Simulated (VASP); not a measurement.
Run report: ZnS, band-structure run

ZnS (P6₃mc, 4 atoms in the cell), computed with Kohn-Sham DFT of a periodic cell, PBEsol, VASP PAW PBE potentials, recommended, no spin polarisation (VASP 6.6.1).

The structure derives from an entry of the Crystallography Open Database.

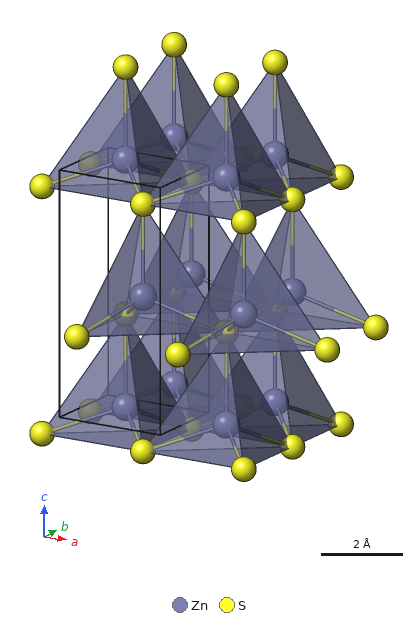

**Figure 1.** The input geometry (polyhedral view of the cell of the calculation, repeated 2 × 2 × 1, seen slightly off an axis; polyhedra are completed across the faces of the cell).

## INCAR
```
SYSTEM = ZnS
PREC = Accurate
ENCUT = 520
EDIFF = 1E-6
ISMEAR = 0
SIGMA = 0.03
LREAL = .FALSE.
LASPH = .TRUE.
NELM = 80
ALGO = Fast
ISIF = 2
LWAVE = .FALSE.
LCHARG = .FALSE.
GGA = PS
NBANDS = 26
KPAR = 4
```

## KPOINTS
```
regular mesh
0
G
  6 6 3
  0 0 0
```

## KPOINTS_OPT
```
explicit points
6
Reciprocal
 0.0000000000  0.0000000000  0.0000000000 1
 0.0000000000  0.0000000000  0.5000000000 1
 0.3333333333  0.3333333333  0.5000000000 1
 0.3333333333  0.3333333333  0.0000000000 1
 0.5000000000  0.0000000000  0.5000000000 1
 0.5000000000  0.0000000000  0.0000000000 1
```

## POSCAR
```
ZnS                                     
1.0
    3.7855642226      0.0000000000      0.0000000000
   -1.8927821113      3.2783947807      0.0000000000
    0.0000000000      0.0000000000      6.2124968689
  Zn              S             
     2     2
Direct
     0.3333333300000021    0.6666666699999979    0.0054117953481239
     0.6666666699999979    0.3333333300000021    0.5054117953481239
     0.3333333300000021    0.6666666699999979    0.3795882046518742
     0.6666666699999979    0.3333333300000021    0.8795882046518742
```

Hardware: 4 threads of AMD EPYC (Zen 5), 450 GiB of memory available, shared host.

Launch command:
```bash
cat potpaw_PBE.64/Zn/POTCAR potpaw_PBE.64/S/POTCAR > POTCAR
mpirun -np 4 vasp_std > vasp.out
```

## OSZICAR
```
N       E                     dE             d eps       ncg     rms          rms(c)
DAV:   1     0.241011609053E+03    0.24101E+03   -0.16988E+04   728   0.168E+03
DAV:   2     0.778941208860E+01   -0.23322E+03   -0.22313E+03   752   0.345E+02
DAV:   3    -0.154029124937E+02   -0.23192E+02   -0.22981E+02   866   0.110E+02
DAV:   4    -0.159716316933E+02   -0.56872E+00   -0.56730E+00   910   0.172E+01
DAV:   5    -0.159799984272E+02   -0.83667E-02   -0.83644E-02   856   0.208E+00    0.986E+00
RMM:   6    -0.152174875531E+02    0.76251E+00   -0.21724E+00   824   0.119E+01    0.785E+00
RMM:   7    -0.151632826626E+02    0.54205E-01   -0.53208E-01   857   0.584E+00    0.319E+00
RMM:   8    -0.151653522407E+02   -0.20696E-02   -0.12542E-01   932   0.224E+00    0.107E+00
RMM:   9    -0.151612899841E+02    0.40623E-02   -0.26835E-02   831   0.151E+00    0.328E-01
RMM:  10    -0.151615637917E+02   -0.27381E-03   -0.78211E-03   894   0.752E-01    0.172E-01
RMM:  11    -0.151617962688E+02   -0.23248E-03   -0.25626E-03   900   0.381E-01    0.265E-01
RMM:  12    -0.151618359418E+02   -0.39673E-04   -0.61352E-04   886   0.154E-01    0.517E-02
RMM:  13    -0.151618468242E+02   -0.10882E-04   -0.91613E-05   949   0.708E-02    0.699E-02
RMM:  14    -0.151618476713E+02   -0.84707E-06   -0.30283E-05   881   0.373E-02    0.836E-02
RMM:  15    -0.151618459484E+02    0.17229E-05   -0.11052E-05   809   0.299E-02    0.898E-02
RMM:  16    -0.151618468769E+02   -0.92847E-06   -0.56872E-06   727   0.164E-02
   1 F= -.15161847E+02 E0= -.15161847E+02  d E =-.642243E-13
       N       E                     dE             ncg
DAV:   1     0.138272883622E+04   -0.44083E+04      312
DAV:   2    -0.984179154319E+01   -0.13926E+04      328
DAV:   3    -0.151589924854E+03   -0.14175E+03      392
DAV:   4    -0.154740944466E+03   -0.31510E+01      336
DAV:   5    -0.154785648629E+03   -0.44704E-01      388
DAV:   6    -0.154786632851E+03   -0.98422E-03      352
DAV:   7    -0.154786662100E+03   -0.29248E-04      380
DAV:   8    -0.154786662929E+03   -0.82948E-06      278
```

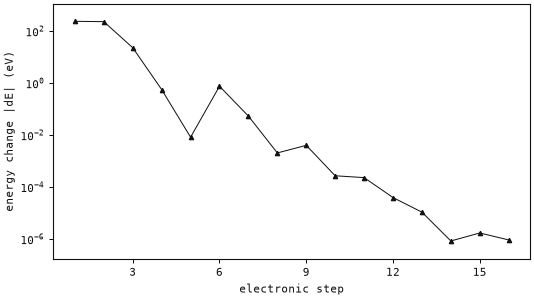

**Figure 2.** Convergence of the self-consistent field: energy change |dE| against the electronic step. It takes 16 electronic steps. The density is held fixed in the first few steps, and dE rises again when its update begins.

## Parts of OUTCAR
```
SYSTEM = ZnS
   PREC = Accurate
   ENCUT = 520
   EDIFF = 1E-6
   ISMEAR = 0
   LREAL = .FALSE.
   LASPH = .TRUE.
   NELM = 80
   ISIF = 2
   GGA = PS

 ion  position               nearest neighbor table
   1  0.333  0.667  0.005-   4 2.32   4 2.32   4 2.32   3 2.32
   2  0.667  0.333  0.505-   3 2.32   3 2.32   3 2.32   4 2.32
   3  0.333  0.667  0.380-   2 2.32   2 2.32   2 2.32   1 2.32
   4  0.667  0.333  0.880-   1 2.32   1 2.32   1 2.32   2 2.32

  LATTYP: Found a hexagonal cell.
 ALAT       =     3.7855642226
 C/A-ratio  =     1.6411019609

  Lattice vectors:

 A1 = (   3.7855642226,   0.0000000000,   0.0000000000)
 A2 = (  -1.8927821113,   3.2783947807,   0.0000000000)
 A3 = (   0.0000000000,   0.0000000000,   6.2124968689)

Analysis of symmetry for initial positions (statically):
=====================================================================
 Subroutine PRICEL returns:
 Original cell was already a primitive cell.

 Routine SETGRP: Setting up the symmetry group for a
 hexagonal supercell.

 Subroutine GETGRP returns: Found 12 space group operations
 (whereof  6 operations were pure point group operations)
 out of a pool of 24 trial point group operations.

The static configuration has the point symmetry C_3v.
 The point group associated with its full space group is C_6v.

Analysis of symmetry for dynamics (positions and initial velocities):
=====================================================================
 Subroutine PRICEL returns:
 Original cell was already a primitive cell.

 Routine SETGRP: Setting up the symmetry group for a
 hexagonal supercell.

 Subroutine GETGRP returns: Found 12 space group operations
 (whereof  6 operations were pure point group operations)
 out of a pool of 24 trial point group operations.

The dynamic configuration has the point symmetry C_3v.
 The point group associated with its full space group is C_6v.

 Subroutine INISYM returns: Found 12 space group operations
 (whereof  6 operations are pure point group operations),
 and found     1 'primitive' translations

----------------------------------------------------------------------------------------

                                     Primitive cell

  volume of cell :      77.1007

  direct lattice vectors                    reciprocal lattice vectors
     3.785564223  0.000000000  0.000000000     0.264161415  0.152513664  0.000000000
    -1.892782111  3.278394781  0.000000000     0.000000000  0.305027328  0.000000000
     0.000000000  0.000000000  6.212496869     0.000000000  0.000000000  0.160965876

  length of vectors
     3.785564223  3.785564219  6.212496869     0.305027328  0.305027328  0.160965876

  position of ions in fractional coordinates (direct lattice)
     0.333333330  0.666666670  0.005411795
     0.666666670  0.333333330  0.505411795
     0.333333330  0.666666670  0.379588205
     0.666666670  0.333333330  0.879588205

  ion indices of the primitive-cell ions
   primitive index   ion index
                 1           1
                 2           2
                 3           3
                 4           4

----------------------------------------------------------------------------------------

 KPOINTS: regular mesh

Automatic generation of k-mesh.
 Grid dimensions read from file:
 generate k-points for:    6    6    3

 Generating k-lattice:

  Cartesian coordinates                     Fractional coordinates (reciprocal lattice)
     0.044026902  0.025418944  0.000000000     0.166666667  0.000000000  0.000000000
     0.000000000  0.050837888  0.000000000     0.000000000  0.166666667  0.000000000
     0.000000000  0.000000000  0.053655292     0.000000000  0.000000000  0.333333333

  Length of vectors
     0.050837888  0.050837888  0.053655292

  Shift w.r.t. Gamma in fractional coordinates (k-lattice)
     0.000000000  0.000000000  0.000000000

 Subroutine IBZKPT returns following result:
 ===========================================

 Found     14 irreducible k-points:

 Following reciprocal coordinates:
            Coordinates               Weight
  0.000000  0.000000  0.000000      1.000000
  0.166667  0.000000  0.000000      6.000000
  0.333333  0.000000  0.000000      6.000000
  0.500000  0.000000  0.000000      3.000000
  0.166667  0.166667  0.000000      6.000000
  0.333333  0.166667  0.000000     12.000000
  0.333333  0.333333  0.000000      2.000000
  0.000000  0.000000  0.333333      2.000000
  0.166667  0.000000  0.333333     12.000000
  0.333333  0.000000  0.333333     12.000000
  0.500000  0.000000  0.333333      6.000000
  0.166667  0.166667  0.333333     12.000000
  0.333333  0.166667  0.333333     24.000000
  0.333333  0.333333  0.333333      4.000000
   k-points           NKPTS =     14   k-points in BZ     NKDIM =     14   number of bands    NBANDS=     26
   number of dos      NEDOS =    301   number of ions     NIONS =      4
   total plane-waves  NPLWV =  37632
   dimension x,y,z NGX =    28 NGY =   28 NGZ =   48
   dimension x,y,z NGXF=    56 NGYF=   56 NGZF=   96
   ions per type =               2   2
   NGX,Y,Z   is equivalent  to a cutoff of  12.30, 12.30, 12.84 a.u.
   NGXF,Y,Z  is equivalent  to a cutoff of  24.59, 24.59, 25.69 a.u.
 SYSTEM =  ZnS
   PREC   = accura    normal or accurate (medium, high low for compatibility)
   ISTART =      0    job   : 0-new  1-cont  2-samecut
   ICHARG =      2    charge: 1-file 2-atom 10-const
   ISPIN  =      1    spin polarized calculation?
   LNONCOLLINEAR =      F non collinear calculations
   LSORBIT =      F    spin-orbit coupling
   LASPH  =      T    aspherical Exc in radial PAW
   ENCUT  =  520.0 eV  38.22 Ry    6.18 a.u.   7.04  7.04 11.55*2*pi/ulx,y,z
   NELM   =     80;   NELMIN=  2; NELMDL= -5     # of ELM steps
   EDIFF  = 0.1E-05   stopping-criterion for ELM
   LREAL  =      F    real-space projection
   EDIFFG = 0.1E-04   stopping-criterion for IOM
   NSW    =      0    number of steps for IOM
   IBRION =     -1    ionic relax: 0-MD 1-quasi-New 2-CG
   NFREE  =      0    steps in history (QN), initial steepest desc. (CG)
   ISIF   =      2    stress and relaxation
   ISYM   =      2    0-nonsym 1-usesym 2-fastsym
   POTIM  = 0.5000    time-step for ionic-motion
   TEBEG  =    0.0;   TEEND  =   0.0 temperature during run
   PSTRESS=    0.0 pullay stress
   NELECT =      36.0000    total number of electrons
   NUPDOWN=      -1.0000    fix difference up-down
   EMIN   =  10.00;   EMAX   =-10.00  energy-range for DOS
   EFERMI =   0.00;   METHOD = LEGACY
   ISMEAR =     0;   SIGMA  =   0.03  broadening in eV -4-tet -1-fermi 0-gaus
   EFERMI_NEDOS =   21; number of points for ismear=-14 and -15
   IALGO  =     68    algorithm
   IMIX   =      4    mixing-type and parameters
     AMIX     =   0.40;   BMIX     =  1.00
     AMIX_MAG =   1.60;   BMIX_MAG =  1.00
  volume/ion in A,a.u.               =      19.28       130.08
  Fermi-wavevector in a.u.,A,eV,Ry     =   1.270056  2.400058 21.946783  1.613043
  Thomas-Fermi vector in A             =   2.403064
   LORBIT       =      0    0 simple, 1 ext, 2 COOP (PROOUT), +10 PAW based schemes
   GGA     = PS    functional components
   LHFCALC =     F    Hartree Fock is set to
   AEXX    =    0.0000 exact exchange contribution
   IVDW    =     0    specifies the selected vdW correction
   LEPSILON=     F    determine dielectric tensor
   LRPA    =     F    only Hartree local field effects (RPA)
 non-spin polarized calculation
 RMM-DIIS sequential band-by-band and
 Gauss-broadening in eV      SIGMA  =   0.03
  energy-cutoff  :      520.00
  volume of cell :       77.10
 maximum number of plane-waves:      2085
   NGX = 15   NGY = 15   NGZ = 23

 number of electron      36.0000002 magnetization

 Free energy of the ion-electron system (eV)
  ---------------------------------------------------
  ext. energy  EPLUGINS =         0.00000000
  ---------------------------------------------------
  free energy    TOTEN  =       -15.16184688 eV

  energy without entropy =      -15.16184688  energy(sigma->0) =      -15.16184688

 E-fermi :   2.3970     XC(G=0):  -9.9513     alpha+bet : -8.2458

 val. band max:        2.2553056736   @ k =   0.0000   0.0000   0.0000
 cond. band min:       4.4040217897   @ k =   0.0000   0.0000   0.0000
 fundamental gap:      2.1487161161
 Fermi energy:         2.3970009302

 k-point     1 :       0.0000    0.0000    0.0000
  band No.  band energies     occupation
      1     -11.0934      2.00000
      2     -10.1011      2.00000
      3      -4.2219      2.00000
      4      -4.2055      2.00000
      5      -4.2055      2.00000
      6      -4.1202      2.00000
      7      -4.1202      2.00000
      8      -3.7414      2.00000
      9      -3.7414      2.00000
     10      -3.6583      2.00000
     11      -3.6583      2.00000
     12      -3.5152      2.00000
     13      -3.2809      2.00000
     14       1.3206      2.00000
     15       1.3206      2.00000
     16       2.1670      2.00000
     17       2.2553      2.00000
     18       2.2553      2.00000
     19       4.4040      0.00000
     20       5.2764      0.00000
     21       8.4602      0.00000
     22       8.4602      0.00000
     23       8.7179      0.00000
     24       9.8807      0.00000
     25       9.8807      0.00000
     26      11.4424      0.00000

 k-point     2 :       0.1667    0.0000    0.0000
  band No.  band energies     occupation
      1     -10.9010      2.00000
      2      -9.9961      2.00000
      3      -4.2251      2.00000
      4      -4.1831      2.00000
      5      -4.1698      2.00000
      6      -4.0979      2.00000
      7      -4.0660      2.00000
      8      -3.7678      2.00000
      9      -3.7461      2.00000
     10      -3.7406      2.00000
     11      -3.6498      2.00000
     12      -3.4403      2.00000
     13      -3.0129      2.00000
     14       0.0474      2.00000
     15       0.8985      2.00000
     16       0.9059      2.00000
     17       1.9082      2.00000
     18       2.0194      2.00000
     19       5.5643      0.00000
     20       6.2423      0.00000
     21       7.9366      0.00000
     22       8.9347      0.00000
     23       8.9631      0.00000
     24       9.7804      0.00000
     25      10.4058      0.00000
     26      10.7123      0.00000

 k-point     3 :       0.3333    0.0000    0.0000
  band No.  band energies     occupation
      1     -10.4368      2.00000
      2      -9.8077      2.00000
      3      -4.2250      2.00000
      4      -4.1265      2.00000
      5      -4.1154      2.00000
      6      -3.9696      2.00000
      7      -3.9505      2.00000
      8      -3.8337      2.00000
      9      -3.7503      2.00000
     10      -3.7073      2.00000
     11      -3.6319      2.00000
     12      -3.3510      2.00000
     13      -2.5979      2.00000
     14      -1.4703      2.00000
     15      -0.8252      2.00000
     16       0.2219      2.00000
     17       1.1321      2.00000
     18       1.5529      2.00000
     19       5.9987      0.00000
     20       6.4082      0.00000
     21       7.7160      0.00000
     22       8.9246      0.00000
     23       9.1730      0.00000
     24      10.6609      0.00000
     25      10.8363      0.00000
     26      11.9464      0.00000

 k-point     4 :       0.5000    0.0000    0.0000
  band No.  band energies     occupation
      1     -10.1135      2.00000
      2      -9.7692      2.00000
      3      -4.2076      2.00000
      4      -4.0988      2.00000
      5      -3.9925      2.00000
      6      -3.9568      2.00000
      7      -3.8920      2.00000
      8      -3.8260      2.00000
      9      -3.6706      2.00000
     10      -3.6192      2.00000
     11      -3.5642      2.00000
     12      -3.5229      2.00000
     13      -2.7024      2.00000
     14      -1.9910      2.00000
     15      -1.1646      2.00000
     16      -0.0828      2.00000
     17       0.4690      2.00000
     18       1.3306      2.00000
     19       5.7711      0.00000
     20       6.4537      0.00000
     21       7.2191      0.00000
     22       9.0583      0.00000
     23       9.6439      0.00000
     24      10.5309      0.00000
     25      11.2247      0.00000
     26      13.6843      0.00000

 k-point     5 :       0.1667    0.1667    0.0000
  band No.  band energies     occupation
      1     -10.5689      2.00000
      2      -9.8486      2.00000
      3      -4.1894      2.00000
      4      -4.1602      2.00000
      5      -4.1252      2.00000
      6      -4.0460      2.00000
      7      -3.9699      2.00000
      8      -3.7891      2.00000
      9      -3.7669      2.00000
     10      -3.7405      2.00000
     11      -3.6365      2.00000
     12      -3.3823      2.00000
     13      -2.6360      2.00000
     14      -0.9210      2.00000
     15      -0.5398      2.00000
     16       0.1679      2.00000
     17       1.3599      2.00000
     18       1.4229      2.00000
     19       6.6337      0.00000
     20       7.2312      0.00000
     21       7.7611      0.00000
     22       7.9612      0.00000
     23       9.3882      0.00000
     24       9.7288      0.00000
     25      10.7252      0.00000
     26      11.1333      0.00000

 [... the levels of 8 k-points are left out ...]

 k-point    14 :       0.3333    0.3333    0.3333
  band No.  band energies     occupation
      1      -9.8417      2.00000
      2      -9.8417      2.00000
      3      -4.1249      2.00000
      4      -4.0628      2.00000
      5      -4.0628      2.00000
      6      -3.9527      2.00000
      7      -3.8162      2.00000
      8      -3.8162      2.00000
      9      -3.7407      2.00000
     10      -3.7366      2.00000
     11      -3.3778      2.00000
     12      -3.3778      2.00000
     13      -2.5438      2.00000
     14      -2.5438      2.00000
     15      -1.3630      2.00000
     16      -0.4753      2.00000
     17       0.5863      2.00000
     18       0.5863      2.00000
     19       7.0420      0.00000
     20       7.0420      0.00000
     21       7.3836      0.00000
     22       9.4112      0.00000
     23       9.6488      0.00000
     24       9.6488      0.00000
     25      12.0504      0.00000
     26      12.1417      0.00000

------------------------ aborting loop because EDIFF is reached ----------------------------------------

  FORCE on cell =-STRESS in cart. coord.  units (eV):
  Direction    XX          YY          ZZ          XY          YZ          ZX
  --------------------------------------------------------------------------------------
  -------------------------------------------------------------------------------------
  Total       -0.1152599     -0.1152599     -0.1165795      0.0000000     -0.0000000      0.0000000
  in kB       -2.3951399     -2.3951399     -2.4225620      0.0000000     -0.0000000      0.0000000
  external PRESSURE =      -2.4042806 kB  Pullay stress =       0.0000000 kB

 VOLUME and BASIS-vectors are now :
 -----------------------------------------------------------------------------
  energy-cutoff  :      520.00
  volume of cell :       77.10
      direct lattice vectors                 reciprocal lattice vectors
     3.785564223  0.000000000  0.000000000     0.264161415  0.152513664  0.000000000
    -1.892782111  3.278394781  0.000000000     0.000000000  0.305027328  0.000000000
     0.000000000  0.000000000  6.212496869     0.000000000  0.000000000  0.160965876

 POSITION                                       TOTAL-FORCE (eV/Angst)
 -----------------------------------------------------------------------------------
     -0.00000      2.18560      0.03362         0.000000     -0.000000      0.000269
      1.89278      1.09280      3.13987        -0.000000      0.000000      0.000269
     -0.00000      2.18560      2.35819         0.000000     -0.000000     -0.000269
      1.89278      1.09280      5.46444        -0.000000      0.000000     -0.000269
 -----------------------------------------------------------------------------------
    total drift:                               -0.000011      0.000005     -0.000098

  FREE ENERGIE OF THE ION-ELECTRON SYSTEM (eV)
  ---------------------------------------------------
  free  energy   TOTEN  =       -15.1618468769 eV

  energy  without entropy=      -15.1618468769  energy(sigma->0) =      -15.16184688
```

## CONTCAR
```
ZnS
   1.00000000000000
     3.7855642226000001    0.0000000000000000    0.0000000000000000
    -1.8927821113000001    3.2783947806999998    0.0000000000000000
     0.0000000000000000    0.0000000000000000    6.2124968688999997
  Zn              S
     2     2
Direct
     0.3333333300000021    0.6666666699999979    0.0054117953481239
     0.6666666699999979    0.3333333300000021    0.5054117953481239
     0.3333333300000021    0.6666666699999979    0.3795882046518742
     0.6666666699999979    0.3333333300000021    0.8795882046518742

  0.00000000E+00  0.00000000E+00  0.00000000E+00
  0.00000000E+00  0.00000000E+00  0.00000000E+00
  0.00000000E+00  0.00000000E+00  0.00000000E+00
  0.00000000E+00  0.00000000E+00  0.00000000E+00
```

## Results in brief

```tsv
quantity	value
outcome	converged
space group (tolerance 0.01 Å)	P6₃mc (186)
electrons treated	36
free energy	−15.1618 eV
Fermi energy of the self-consistent step	2.397 eV
gap on the k-point mesh	2.15 eV
gap on the band path	2.15 eV
pressure	−0.24 GPa
largest force (length of the vector)	under 0.001 eV/Å
wall time	8.8 s (CPU time 31 s)
peak memory	0.18 GiB
```
